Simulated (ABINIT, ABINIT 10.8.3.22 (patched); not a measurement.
**SiC (Moissanite): one start, several treatments of the self-energy**

How much does the gap of SiC (Moissanite) depend on the approximation to the self-energy?

Method: LDA and many-body steps on it, plane waves, in ABINIT 10.8.3.22 (patched build).

**The experiments to reproduce.**

- Gap 3.33 eV: band gap at cryogenic temperature; bulk crystal (literature value) (quoted in “Silicon carbide diodes for neutron detection”, 2020, arxiv:2009.14696).

Most raw output is cut from this account.

## Step 1: The structure

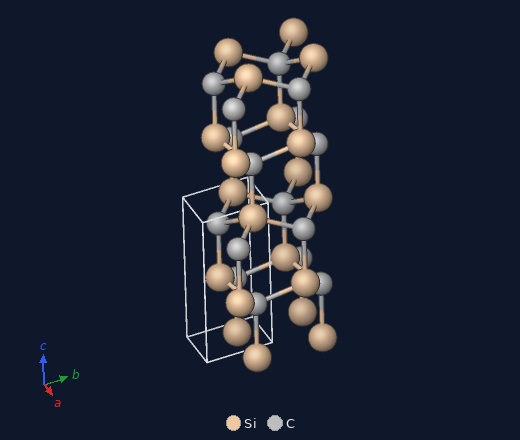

The cell as given, slightly off an axis (silicon light orange, carbon light grey). 2×2×2 cells are drawn. Some periodic images of atoms are drawn too.

The cell and positions come from the Crystallography Open Database and are kept as given unless a step says otherwise.

## Step 2: Empty states on the mesh, 3×3×2 mesh, 71 bands

This step: ABINIT 10.8.3.22 (patched build); DFT, LDA, plane waves, norm-conserving pseudopotentials.

The sums over transitions need many empty states on a uniform mesh; this step solves for them.

The input, run.abi:

```
acell 3*1.0 Angstrom
rprim 
  3.075999999976 0.000000000005 0.000000000000
  -1.537999999993 2.663894142018 0.000000000000
  0.000000000000 0.000000000000 5.048000000000
ntypat 2
znucl 14 6
natom 4
typat 1 1 2 2
xred 
  0.333333333333 0.666666666667 0.000000000000
  0.666666666667 0.333333333333 0.500000000000
  0.333333333333 0.666666666667 0.385000000000
  0.666666666667 0.333333333333 0.885000000000
pp_dirpath "pseudos"
pseudos "Si.upf, C.upf"
ecut 37
ngkpt 3 3 2
nshiftk 1
shiftk 0 0 0
kptopt 1
chksymbreak 0
iscf -2
irdden 1
istwfk *1
nband 71
nbdbuf 6
tolwfr 1e-09
nstep 60
prtvol 0
indata_prefix "in"
outdata_prefix "out"
tmpdata_prefix "tmp"
```

The run is started by

```sh
$ abinit run.abi > log
```

Wall time 20 s (1 MPI rank of Arm Neoverse V2, shared host); peak memory 0.08 GiB.

This step gave:

| Quantity | Value |
| --- | --- |
| gap | 2.222 eV |
| k of the valence top | 0, 0, 0 |
| k of the conduction bottom | 0.3333, 0.3333, 0 |
| least direct gap | 4.311 eV |
| k points computed | 6 |
| lowest point of the top converged band, above the valence top | 58.2963 eV |

On this mesh the gap is 2.222 eV.

The density comes from a self-consistent run that is not shown.

## Step 3: Screening, 3×3×2 mesh, 65 bands, screening to 152.4 eV

The RPA dielectric matrix is built and inverted for each q.

This step: RPA screening on LDA, plane waves, norm-conserving pseudopotentials.

run.abi, as its differences from that of step 2:

```diff
@@ -22,10 +22,11 @@
 chksymbreak 0
-iscf -2
-irdden 1
 istwfk *1
-nband 71
-nbdbuf 6
-tolwfr 1e-09
-nstep 60
-prtvol 0
+occopt 1
+irdwfk 1
+optdriver 3
+nband 65
+ecuteps 5.6
+inclvkb 2
+awtr 1
+symchi 1
 indata_prefix "in"
```

The run is started by

```sh
$ abinit run.abi > log
```

The job ended after 9.1 s (1 MPI rank; peak memory 0.18 GiB).

This step gave:

```
ε∞ with local fields, on this mesh, along the program's q direction : 8.802
the same without local fields                                       : 9.636
plasma frequency                                                    : 23.09 eV
plane waves in the screening matrix                                 : 161
```

Local fields lower ε∞ by 9 %. On a Γ-centred mesh this coarse the value itself is usually too large, while a short band sum pulls it down.

## Step 4: G0W0, Godby-Needs plasmon pole

The self-energy is evaluated for the states that the input lists, and the levels follow from it, in one-shot runs by the linearised quasiparticle equation.

This step: G0W0 on LDA, plane waves, norm-conserving pseudopotentials.

run.abi, as its differences from that of step 3:

```diff
@@ -25,8 +25,19 @@
 irdwfk 1
-optdriver 3
+optdriver 4
 nband 65
+gwcalctyp 0
+ecutsigx 37
+symsigma 1
+nkptgw 3
+kptgw 
+  0.0000000000 0.0000000000 0.0000000000
+  0.3333333333 0.3333333333 0.0000000000
+  0.3333333333 0.0000000000 0.0000000000
+bdgw 
+  6 10
+  7 10
+  7 10
 ecuteps 5.6
-inclvkb 2
-awtr 1
-symchi 1
+irdscr 1
+ppmodel 1
 indata_prefix "in"
```

The run is started by

```sh
$ abinit run.abi > log
```

The job ended after 9.4 s (1 MPI rank; peak memory 0.18 GiB).

Numbers from this step:

- G0W0 gap on the points computed: 2.832 eV
- starting gap on the mesh: 2.222 eV
- k of the valence top: 0, 0, 0
- k of the conduction bottom: 0.3333, 0.3333, 0
- Z at the valence top: 0.799
- Z at the conduction bottom: 0.828
- least direct G0W0 gap on the computed points: 5.242 eV

The gap on the mesh goes from 2.22 eV to 2.83 eV, a correction of +0.61 eV.

## Step 5: G0W0, Hybertsen-Louie plasmon pole

run.abi, as its differences from that of step 4:

```diff
@@ -41,3 +41,3 @@
 irdscr 1
-ppmodel 1
+ppmodel 2
 indata_prefix "in"
```

The run is started by

```sh
$ abinit run.abi > log
```

Run time: 9 s. Hardware: 1 MPI rank; peak memory 0.18 GiB.

This step gave:

```yaml
g0w0_gap_on_the_points_computed: 2.821 eV
starting_gap_on_the_mesh: 2.222 eV
k_of_the_valence_top: 0, 0, 0
k_of_the_conduction_bottom: 0.3333, 0.3333, 0
z_at_the_valence_top: 0.821
z_at_the_conduction_bottom: 0.843
least_direct_g0w0_gap_on_the_computed_points: 5.279 eV
```

Against G0W0 in ABINIT (3×3×2 mesh, 65 bands, screening to 152.4 eV, Godby-Needs plasmon pole), the gap moves by −0.011 eV.

## Step 6: G0W0, von der Linden-Horsch plasmon pole

run.abi, as its differences from that of step 5:

```diff
@@ -41,3 +41,3 @@
 irdscr 1
-ppmodel 2
+ppmodel 3
 indata_prefix "in"
```

The run is started by

```sh
$ abinit run.abi > log
```

The job ended after 4.5 s (1 MPI rank; peak memory 0.18 GiB).

This step gave:

* G0W0 gap on the points computed: 2.770 eV
* starting gap on the mesh: 2.222 eV
* k of the valence top: 0, 0, 0
* k of the conduction bottom: 0.3333, 0.3333, 0
* least direct G0W0 gap on the computed points: 5.226 eV

Against G0W0 in ABINIT (3×3×2 mesh, 65 bands, screening to 152.4 eV, Godby-Needs plasmon pole), the gap moves by −0.062 eV.

## Step 7: G0W0, Engel-Farid plasmon pole

run.abi, as its differences from that of step 6:

```diff
@@ -41,3 +41,3 @@
 irdscr 1
-ppmodel 3
+ppmodel 4
 indata_prefix "in"
```

The run is started by

```sh
$ abinit run.abi > log
```

The job ended after 4.5 s (1 MPI rank; peak memory 0.18 GiB).

Numbers from this step:

```yaml
g0w0_gap_on_the_points_computed: 2.868 eV
starting_gap_on_the_mesh: 2.222 eV
k_of_the_valence_top: 0, 0, 0
k_of_the_conduction_bottom: 0.3333, 0.3333, 0
least_direct_g0w0_gap_on_the_computed_points: 5.293 eV
```

Against G0W0 in ABINIT (3×3×2 mesh, 65 bands, screening to 152.4 eV, Godby-Needs plasmon pole), the gap moves by +0.036 eV.

## Step 8: One-shot SEX

This step: one-shot SEX on LDA, plane waves, norm-conserving pseudopotentials.

run.abi, as its differences from that of step 7:

```diff
@@ -27,3 +27,3 @@
 nband 65
-gwcalctyp 0
+gwcalctyp 6
 ecutsigx 37
@@ -41,3 +41,2 @@
 irdscr 1
-ppmodel 4
 indata_prefix "in"
```

The run is started by

```sh
$ abinit run.abi > log
```

The job ended after 2 s (1 MPI rank; peak memory 0.13 GiB).

This step gave:

* quasiparticle gap on the points computed: 0.9720 eV
* starting gap on the mesh: 2.222 eV
* k of the valence top: 0, 0, 0
* k of the conduction bottom: 0.3333, 0.3333, 0
* least direct quasiparticle gap on the computed points: 4.083 eV

Against G0W0 in ABINIT (3×3×2 mesh, 65 bands, screening to 152.4 eV, Godby-Needs plasmon pole), the gap moves by −1.860 eV.

## Step 9: One-shot COHSEX

This step: one-shot COHSEX on LDA, plane waves, norm-conserving pseudopotentials.

run.abi, as its differences from that of step 8:

```diff
@@ -27,3 +27,3 @@
 nband 65
-gwcalctyp 6
+gwcalctyp 7
 ecutsigx 37
```

The run is started by

```sh
$ abinit run.abi > log
```

Elapsed: 2.1 s, on 1 MPI rank; peak memory 0.13 GiB.

Numbers from this step:

- quasiparticle gap on the points computed: 3.854 eV
- starting gap on the mesh: 2.222 eV
- k of the valence top: 0, 0, 0
- k of the conduction bottom: 0.3333, 0.3333, 0
- least direct quasiparticle gap on the computed points: 6.228 eV

Against G0W0 in ABINIT (3×3×2 mesh, 65 bands, screening to 152.4 eV, Godby-Needs plasmon pole), the gap moves by +1.022 eV.

## Step 10: One-shot Hartree-Fock

This step: one-shot Hartree-Fock on LDA, plane waves, norm-conserving pseudopotentials.

run.abi, as its differences from that of step 9:

```diff
@@ -26,4 +26,4 @@
 optdriver 4
-nband 65
-gwcalctyp 7
+nband 12
+gwcalctyp 5
 ecutsigx 37
@@ -39,4 +39,4 @@
   7 10
-ecuteps 5.6
-irdscr 1
+ixc_sigma 40
+fftgw 31
 indata_prefix "in"
```

The run is started by

```sh
$ abinit run.abi > log
```

Run time: 1.9 s. Hardware: 1 MPI rank; peak memory 0.1 GiB.

Numbers from this step:

| Item | Value |
| --- | --- |
| quasiparticle gap on the points computed | 9.143 eV |
| starting gap on the mesh | 2.222 eV |
| k of the valence top | 0, 0, 0 |
| k of the conduction bottom | 0.3333, 0.3333, 0 |
| least direct quasiparticle gap on the computed points | 12.36 eV |

Against G0W0 in ABINIT (3×3×2 mesh, 65 bands, screening to 152.4 eV, Godby-Needs plasmon pole), the gap moves by +6.311 eV.

## Step 11: Screening, 3×3×2 mesh, 65 bands, screening to 152.4 eV

This step: RPA screening on LDA, plane waves, norm-conserving pseudopotentials.

run.abi, as its differences from that of step 10:

```diff
@@ -25,18 +25,14 @@
 irdwfk 1
-optdriver 4
-nband 12
-gwcalctyp 5
-ecutsigx 37
-symsigma 1
-nkptgw 3
-kptgw 
-  0.0000000000 0.0000000000 0.0000000000
-  0.3333333333 0.3333333333 0.0000000000
-  0.3333333333 0.0000000000 0.0000000000
-bdgw 
-  6 10
-  7 10
-  7 10
-ixc_sigma 40
-fftgw 31
+optdriver 3
+nband 65
+ecuteps 5.6
+inclvkb 2
+awtr 1
+symchi 1
+gwcalctyp 2
+nfreqre 16
+freqremax 40 eV
+nfreqim 8
+spmeth 1
+nomegasf 120
 indata_prefix "in"
```

The run is started by

```sh
$ abinit run.abi > log
```

Run time: 12 s. Hardware: 1 MPI rank; peak memory 0.23 GiB.

This step gave:

- ε∞ with local fields, on this mesh, along the program's q direction: 8.824
- the same without local fields: 9.661
- plasma frequency: 23.09 eV
- plane waves in the screening matrix: 161

## Step 12: G0W0, contour deformation

This step: G0W0 on LDA, plane waves, norm-conserving pseudopotentials.

run.abi, as its differences from that of step 11:

```diff
@@ -25,14 +25,18 @@
 irdwfk 1
-optdriver 3
+optdriver 4
 nband 65
+gwcalctyp 2
+ecutsigx 37
+symsigma 1
+nkptgw 3
+kptgw 
+  0.0000000000 0.0000000000 0.0000000000
+  0.3333333333 0.3333333333 0.0000000000
+  0.3333333333 0.0000000000 0.0000000000
+bdgw 
+  6 10
+  7 10
+  7 10
 ecuteps 5.6
-inclvkb 2
-awtr 1
-symchi 1
-gwcalctyp 2
-nfreqre 16
-freqremax 40 eV
-nfreqim 8
-spmeth 1
-nomegasf 120
+irdscr 1
 indata_prefix "in"
```

The run is started by

```sh
$ abinit run.abi > log
```

Elapsed: 6.2 s, on 1 MPI rank; peak memory 0.24 GiB.

This step gave:

* G0W0 gap on the points computed: 2.879 eV
* starting gap on the mesh: 2.222 eV
* k of the valence top: 0, 0, 0
* k of the conduction bottom: 0.3333, 0.3333, 0
* least direct G0W0 gap on the computed points: 5.277 eV

Against G0W0 in ABINIT (3×3×2 mesh, 65 bands, screening to 152.4 eV, Godby-Needs plasmon pole), the gap moves by +0.047 eV.

## Step 13: Screening, 3×3×2 mesh, 65 bands, screening to 152.4 eV

This step: RPA screening on LDA, plane waves, norm-conserving pseudopotentials.

run.abi, as its differences from that of step 12:

```diff
@@ -25,18 +25,11 @@
 irdwfk 1
-optdriver 4
+optdriver 3
 nband 65
-gwcalctyp 2
-ecutsigx 37
-symsigma 1
-nkptgw 3
-kptgw 
-  0.0000000000 0.0000000000 0.0000000000
-  0.3333333333 0.3333333333 0.0000000000
-  0.3333333333 0.0000000000 0.0000000000
-bdgw 
-  6 10
-  7 10
-  7 10
 ecuteps 5.6
-irdscr 1
+inclvkb 2
+awtr 1
+symchi 1
+gwcalctyp 1
+nfreqre 0
+nfreqim 16
 indata_prefix "in"
```

The run is started by

```sh
$ abinit run.abi > log
```

Run time: 17 s. Hardware: 1 MPI rank; peak memory 0.18 GiB.

Numbers from this step:

* ε∞ with local fields, on this mesh, along the program's q direction: 8.802
* the same without local fields: 9.636
* plasma frequency: 23.09 eV
* plane waves in the screening matrix: 161

## Step 14: G0W0, analytic continuation

This step: G0W0 on LDA, plane waves, norm-conserving pseudopotentials.

run.abi, as its differences from that of step 13:

```diff
@@ -25,11 +25,20 @@
 irdwfk 1
-optdriver 3
+optdriver 4
 nband 65
+gwcalctyp 1
+ecutsigx 37
+symsigma 1
+nkptgw 3
+kptgw 
+  0.0000000000 0.0000000000 0.0000000000
+  0.3333333333 0.3333333333 0.0000000000
+  0.3333333333 0.0000000000 0.0000000000
+bdgw 
+  6 10
+  7 10
+  7 10
 ecuteps 5.6
-inclvkb 2
-awtr 1
-symchi 1
-gwcalctyp 1
-nfreqre 0
-nfreqim 16
+irdscr 1
+nomegasi 12
+omegasimax 25 eV
 indata_prefix "in"
```

The run is started by

```sh
$ abinit run.abi > log
```

Wall time 10 s (1 MPI rank); peak memory 0.22 GiB.

Numbers from this step:

* G0W0 gap on the points computed: 2.825 eV
* starting gap on the mesh: 2.222 eV
* k of the valence top: 0, 0, 0
* k of the conduction bottom: 0.3333, 0.3333, 0
* least direct G0W0 gap on the computed points: 5.26 eV

Against G0W0 in ABINIT (3×3×2 mesh, 65 bands, screening to 152.4 eV, Godby-Needs plasmon pole), the gap moves by −0.007 eV.

## Step 15: Side by side

Times are wall times on 1 MPI rank of Arm Neoverse V2, shared host, good to a factor of about two. A run's time includes the screening step that it read.

```
                                     run   mesh  bands  screening cutoff (eV)  DFT gap (eV)  gap on the mesh (eV)  direct (eV)  ε∞ used   time
          G0W0, Godby-Needs plasmon pole  3×3×2     65                  152.4         2.222                 2.832        5.242     8.80   18 s
      G0W0, Hybertsen-Louie plasmon pole  3×3×2     65                  152.4         2.222                 2.821        5.279     8.80   18 s
G0W0, von der Linden-Horsch plasmon pole  3×3×2     65                  152.4         2.222                 2.770        5.226     8.80   14 s
          G0W0, Engel-Farid plasmon pole  3×3×2     65                  152.4         2.222                 2.868        5.293     8.80   14 s
                            one-shot SEX  3×3×2     65                  152.4         2.222                 0.972        4.083     8.80   11 s
                         one-shot COHSEX  3×3×2     65                  152.4         2.222                 3.854        6.228     8.80   11 s
                   one-shot Hartree-Fock  3×3×2      -                      -         2.222                 9.143       12.359        -  1.9 s
               G0W0, contour deformation  3×3×2     65                  152.4         2.222                 2.879        5.277     8.82   18 s
             G0W0, analytic continuation  3×3×2     65                  152.4         2.222                 2.825        5.260     8.80   27 s
```

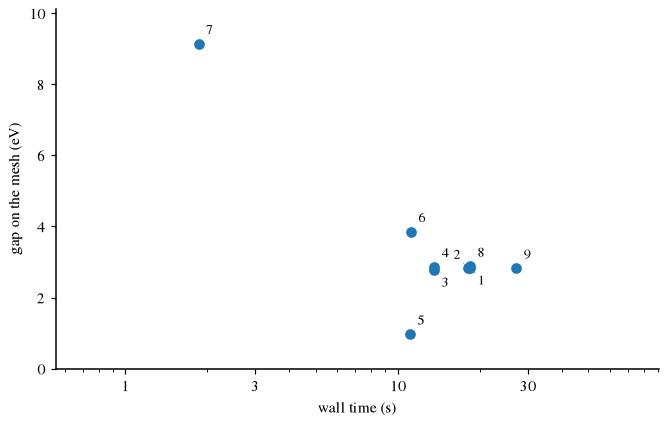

Result against wall time. Points are numbered: 1 G0W0, Godby-Needs plasmon ; 2 G0W0, Hybertsen-Louie plas; 3 G0W0, von der Linden-Horsc; 4 G0W0, Engel-Farid plasmon ; 5 one-shot SEX; 6 one-shot COHSEX; 7 one-shot Hartree-Fock; 8 G0W0, contour deformation; 9 G0W0, analytic continuatio.

## Step 16: Outcome

| Item | Value |
| --- | --- |
| G0W0, Godby-Needs plasmon pole | 2.832 eV |
| G0W0, Hybertsen-Louie plasmon pole | 2.821 eV |
| G0W0, von der Linden-Horsch plasmon pole | 2.770 eV |
| G0W0, Engel-Farid plasmon pole | 2.868 eV |
| one-shot SEX | 0.972 eV |
| one-shot COHSEX | 3.854 eV |
| one-shot Hartree-Fock | 9.143 eV |
| G0W0, contour deformation | 2.879 eV |
| G0W0, analytic continuation | 2.825 eV |
| known limits | not at the basis limit; coarse k mesh |

In words: G0W0, Hybertsen-Louie plasmon pole: −0.011 eV against G0W0, Godby-Needs plasmon pole. G0W0, von der Linden-Horsch plasmon pole: −0.062 eV against G0W0, Godby-Needs plasmon pole. G0W0, Engel-Farid plasmon pole: +0.036 eV against G0W0, Godby-Needs plasmon pole. One-shot SEX: −1.860 eV against G0W0, Godby-Needs plasmon pole. One-shot COHSEX: +1.022 eV against G0W0, Godby-Needs plasmon pole. One-shot Hartree-Fock: +6.311 eV against G0W0, Godby-Needs plasmon pole. G0W0, contour deformation: +0.047 eV against G0W0, Godby-Needs plasmon pole. G0W0, analytic continuation: −0.007 eV against G0W0, Godby-Needs plasmon pole. Bare exchange alone opens the gap to 9.14 eV; against G0W0, correlation takes back 6.31 eV. Static COHSEX lies above G0W0: it lacks the factor Z and overstates the Coulomb hole of the filled states. Against experiment, by G0W0, Godby-Needs plasmon pole: the gap of 2.83 eV lies −0.50 eV from the measured 3.33 eV (kind not stated, quoted 2020). These are gaps on the mesh, at modest bands and cutoff. The calculation has static nuclei and no excitons; a measured gap holds zero-point and thermal motion, which mostly lowers it. Bands and cutoff are finite, so the gap is not at the basis limit. The miss can reach some tenths of an eV and take either sign; the mesh is an error of its own. In the G0W0 runs levels were corrected at 3 k points alone, so a gap called «on the mesh» is the least over those, and an edge elsewhere would be missed. The 3×3×2 mesh is coarse for this cell, which bears on the long-range parts of exchange and screening.

[Paths, hosts, dates, memory and timing lines, banners, echoed tables and standing remarks are left out of the program output.]

[Logs are printed without paths, hosts, clocks, repeated set-up lines and the standing remarks that a program may print on its own settings, such as how far it seeks lower states.]

[Runs of the session that timed out or met a known fault of the program may be left out.]

[Hosts, paths, dates, database ids (printed as entryN), source tags and the programs' standing remarks are cut or masked in the printed files.]

[G0W0 gaps are taken among the corrected bands and points alone; a level outside them can change the order at an edge.]

[Where the unnamed code stands beside ABINIT at settings called matched, ABINIT's density can come from a denser mesh and the files from another edition; pairs whose starting gaps differed by over 0.03 eV were left out, so agreement reads better than it is.]
